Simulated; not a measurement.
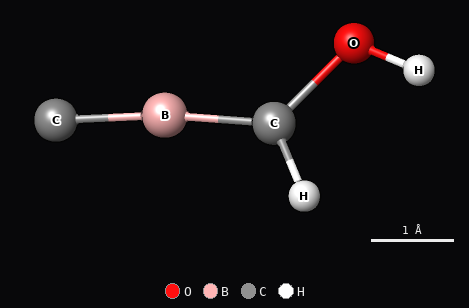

**Figure 1.** The structure (ball-and-stick view, seen at a tilt).

**Run report: C2H2BO (charge −1), single-point calculation**

System: C2H2BO, charge −1.
Method: RKS wB97M-V/def2-TZVPPD.

The geometry comes from this level: PBE0-D4/def2-TZVPD.

The input
```yaml
crystal:
  periodic: [false, false, false]
  atoms:
    - {symbol: O, position_ang: [0.093780, 0.517906, -1.275497]}
    - {symbol: B, position_ang: [-0.815545, -0.545861, 0.811041]}
    - {symbol: C, position_ang: [0.224120, 0.057892, 0.026078]}
    - {symbol: C, position_ang: [-1.715140, -1.150022, 1.703575]}
    - {symbol: H, position_ang: [1.239886, 0.208578, 0.406884]}
    - {symbol: H, position_ang: [0.942405, 0.872005, -1.553839]}
basis:
  gaussian: {orbitals: "def2-TZVPPD.json"}
total_charge: -1
hamiltonian: {xc: {name: wB97M-V}}
```

Command:
```bash
dft run in.yaml --threads 2 --pin off --events-out ev --progress --plain --max-ram 4352MiB
```

Output
```
Functional definition: wB97M-V
  name "wB97M-V"
  cite "Mardirossian & Head-Gordon, J. Chem. Phys. 144, 214110 (2016) doi:10.1063/1.4952647"
  cite "Becke, J. Chem. Phys. 107, 8554 (1997) doi:10.1063/1.475007"
  cite "Vydrov & Van Voorhis, J. Chem. Phys. 133, 244103 (2010) doi:10.1063/1.3521275"
  # Of w^i u^j: cxij and so on, Table III.
  parameter omega = 0.3/bohr
  parameter cx = 0.15
  parameter cx01 = 1.007
  parameter cx10 = 0.259
  parameter css00 = 0.443
  parameter css04 = -1.437
  parameter css10 = -4.535
  parameter css20 = -3.390
  parameter css43 = 4.278
  parameter cos00 = 1.000
  parameter cos10 = 1.358
  parameter cos20 = 2.924
  parameter cos21 = -8.812
  parameter cos60 = -1.390
  parameter cos61 = 9.142
  parameter b = 6.0
  parameter c = 0.01
  gx(w, u) = 1 - cx + cx01*u + cx10*w
  gss(w, u) = css00 + css04*u^4 + css10*w + css20*w^2 + css43*w^4*u^3
  gos(w, u) = cos00 + cos10*w + (cos20 + cos21*u)*w^2 + (cos60 + cos61*u)*w^6
  exchange = spin_sum(e_x_unif_sr(omega)*gx(b97_w, b97_u_x)) + cx*exact_x_sr(omega) + exact_x_lr(omega)
  correlation = spin_sum(e_c_pw_mod_same_spin*gss(b97_w, b97_u_same))
      + integral(e_c_pw_mod_opposite_spin*gos(b97_w_opposite, b97_u_opposite)) + vv10(b, c)
815 factors; their error is unknown
259 factors; integrals over basis functions are off by at most 2.2e-5 eV
mean field evaluation 1: about -4812.2430 eV, gradient 6.1e1 eV
mean field evaluation 2: about -4729.4505 eV, gradient 1.4e2 eV
mean field evaluation 4: about -4825.0450 eV, gradient 6.1e0 eV
mean field evaluation 8: about -4825.2729 eV, gradient 4.2e-1 eV
mean field evaluation 16: about -4825.2721 eV, gradient 3.0e-3 eV
mean field -4825.27211127 eV, -177.3254794023 hartree, gradient 6.4e-5 eV, S^2 0.000000; 0 other end points of the search recorded, 0 dependent functions left out
reference -4825.27216494 eV, -177.3254813746 hartree; 14, 14 occupied and 171, 171 virtual orbitals, 815 factors
Total energy: -4825.27216494 eV, -177.3254813746 hartree
```

Results in brief

| quantity | value |
| --- | --- |
| outcome | converged |
| total energy | −4825.2722 eV |
| SCF solution under orbital rotations | stable |
| hardware | 2 threads of Arm Neoverse V2, 23 GiB of memory available, shared host |
| wall time | 9 s (CPU time 17 s) |
| peak memory | 0.4 GiB |
